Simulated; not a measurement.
# MgS: a normal mode against strain, part 3 of 3

Aim: map the energy of MgS (F-43m, No. 216; 4 atoms in the cell) over two coordinates, and find its wells, ridges and stiffness.

DFT PBE, scalar-relativistic, plane waves, PAW.

### 18 Changed: ecutrho_ratio 4, mixing.algorithm msr1, mixing.beta 0.1, ecutwfc left out

Input file input.yaml:

```yaml
crystal:
  lattice:
    - [0.0, -2.8841979024, -2.8841979024]
    - [-2.8841979024, 0.0, -2.8841979024]
    - [2.8841979024, 2.8841979024, -5.7683958049]
  atoms:
    - { symbol: Mg, position: [0.0035466883, 0.0035466883, -0.0106406621] }
    - { symbol: Mg, position: [0.4964533117, 0.4964533117, 0.5106406621] }
    - { symbol: S, position: [0.3765398852, 0.3765398852, 0.8703808379] }
    - { symbol: S, position: [0.8734601148, 0.8734601148, 0.3796191621] }
basis:
  ecutrho_ratio: 4
kpoints:
  mp_grid: { grid: [9, 9, 8] }
hamiltonian:
  xc: pbe
  pseudopotentials: { kind: paw }
scf:
  occupations: { method: gaussian, width: 0.05 }
  mixing: { algorithm: msr1, beta: 0.1 }
output:
  forces: true
  eigenvalues: true
  stress: true
```

Command:

```bash
dft run input.yaml --threads 1 --pin off --max-ram 2048MiB --backend cpu --events-out ev --progress --plain --runs-dir out
```

Standard output (excerpt; [...] marks lines left out):

```text
Warning: the atoms were moved onto the symmetric positions of the space group found under crystal.symmetry.tolerance 1.0e-5 (fractional; no operation is sought that the atoms, as they stand in a round, miss by more than twice it, and no atom is moved by as much as it), and the run uses [...]
Warning: crystal.symmetry: narrowed to the stabiliser of the k-point mesh — unitary ops 6 → 2; excluded 4 operations that carry a point of the 9×9×8 mesh (shift [0, 0, 0]) off the mesh (the run samples exactly the mesh kpoints.mp_grid names, as under crystal.symmetry.detect: false, and [...]
Warning: RAYON_NUM_THREADS=1 ignored (pool sized by the plan → 1); use --threads N
[...]
Pseudopotentials: kind: paw
[...]
E sigma→0 (E₀):  -5657.365215 eV
Fermi energy:    4.339158 eV
[...]
--- Forces (eV/Å), atoms counted from 1 ---
  atom   1  Mg     0.30829507     0.30829507    -0.30829533
  atom   2  Mg    -0.42239715    -0.42239715     0.42239744
  atom   3  S      0.25751465     0.25751465    -0.25751446
  atom   4  S     -0.14340730    -0.14340730     0.14340690
[...]
--- Stress (GPa, compression-positive) ---
       -1.682632       0.184698      -0.184694
        0.184698      -1.682632      -0.184694
       -0.184694      -0.184694      -1.682634
  P = ⅓ Tr σ = -1.6826 GPa (-16.826 kbar)
--- Band table (eV; the first three rows and the last of 185) ---
  k-point 0: bands = ["-71.4748", "-71.0708", "-38.2316", "-38.2278", "-38.2278", "-37.8260", "-37.8253", "-37.8253", "-8.5126", "-7.7134", "-0.2745", "2.2128", "2.2128", "2.6943", "2.8309", "2.8309", "5.8468", "7.6200", "10.1248", "10.1248"]
[...]
```

It took 56 s on 1 thread of Arm Neoverse N1, shared host; peak memory 0.57 GiB.

```csv
run,ending,energy change,pressure (GPa),gap (eV),force (eV/Å),cycles,time
step 17,converged,0,-1.7,3.02,0.73,6,69 s
variant,converged,+0.2 meV/atom,-1.7,3.02,0.73,10,56 s
```

Changing the numerical grids, mixing and cutoff hardly moves the energy: +0.2 meV/atom.

### 19 Energy over the grid

15 points were computed, 10 more follow by symmetry. Energies in meV, from the relaxed high-symmetry cell:

```csv
"equal normal strain along x, y and z (%) ↓, amplitude of mode 12 (330 cm⁻¹), largest displacement in the unstrained cell (Å) →",−0.070,−0.035,0.000,0.035,0.070
2.50,133,95,83,95,133
1.25,76,35,21,35,76
0.00,60,15,0,15,60
−1.25,89,40,23,40,89
−2.50,168,115,97,115,168
```

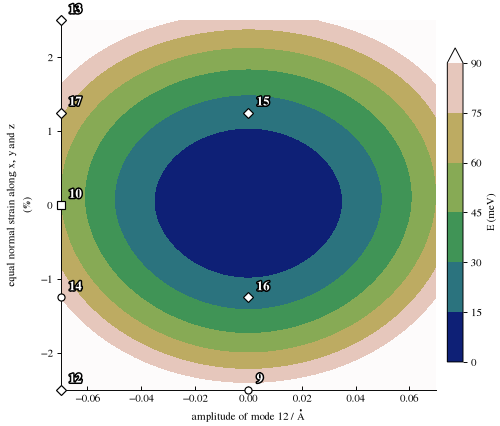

The map; numbers mark the steps of this session that print a point's run. Drawn: filled contours, one colour for all values above the top of the scale.

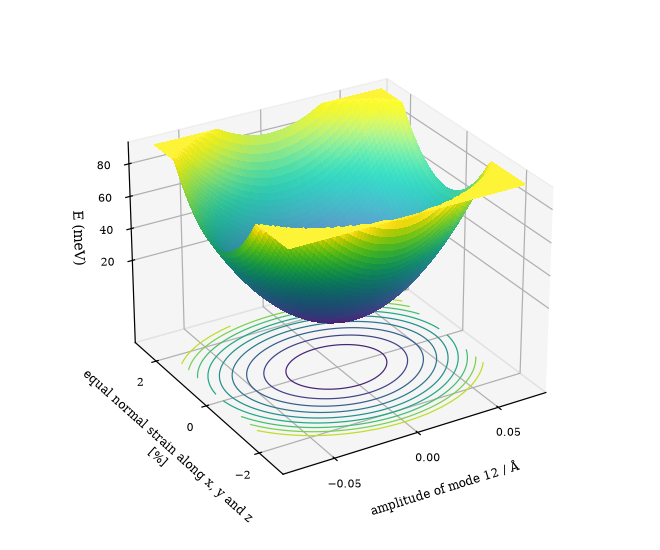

The same map in relief. Drawn: a relief with its contours projected below, the highest walls cut off. Between grid points the surface is interpolated.

On the same grid, band gap on the k-mesh (eV):

```
equal normal strain along x, y and z (%) ↓, amplitude of mode 12 (330 cm⁻¹), largest displacement in the unstrained cell (Å) →  −0.070  −0.035  0.000  0.035  0.070
                                                                                                                          2.50    2.84    2.96   3.02   2.96   2.84
                                                                                                                          1.25    3.02    3.14   3.19   3.14   3.02
                                                                                                                          0.00    3.20    3.32   3.37   3.32   3.20
                                                                                                                         −1.25    3.38    3.51   3.56   3.51   3.38
                                                                                                                         −2.50    3.58    3.70   3.76   3.70   3.58
```

### 20 Summary of results

This closing draws on all 3 parts. Changes of volume or cell count from the first structure of part 1.

```
                                                                                                     quantity                                                                               value
                                                                                  relaxed cell (conventional)           a = 5.697 Å, b = 5.697 Å, c = 5.697 Å, α = 90.00°, β = 90.00°, γ = 90.00°
                                                                                         space group (0.01 Å)                                                                     F-43m (No. 216)
                                                                                                       volume                                                                       23.11 Å³/atom
                                                                                                 lowest point                                                            (0.000 Å, 0.00 %), 0 meV
                                                                                       highest computed point                                       (−0.070 Å, −2.50 %), 168 meV above the lowest
                                                                                                        modes                                                               12 from 0 to 330 cm⁻¹
                                                                                  band gap on the k-mesh (eV)  2.84 at (−0.070 Å, 2.50 %) to 3.76 at (0.000 Å, −2.50 %); 3.37 at the lowest point
                                                                                          time for all points                                                     17 min on 1 thread, shared host
                step 5, run with mixing.algorithm anderson, mixing.beta 0.001, mixing.ndim 1 (against step 4)                                                            converged, 35 SCF cycles
  step 11, run with mixing.algorithm msr1, mixing.beta 0.5, mixing.ndim 8, ecutwfc left out (against step 10)                                                                       +0.2 meV/atom
step 18, run with ecutrho_ratio 4, mixing.algorithm msr1, mixing.beta 0.1, ecutwfc left out (against step 17)                                                                       +0.2 meV/atom
```

The relaxed volume is 1.6 % larger than at the start. No mode of this cell is imaginary beyond 10 cm⁻¹; other wave vectors were not probed. The lowest computed point is at (0.000 Å, 0.00 %), which is the relaxed high-symmetry cell itself. The grid shows no other well, apart from its symmetry copies. The highest computed point, (−0.070 Å, −2.50 %), lies 168 meV above the lowest. Round the minimum the two coordinates are nearly uncoupled.

The gaps are Kohn-Sham values of a semilocal functional, not quasiparticle or optical gaps. Such gaps usually fall short of the measured ones.
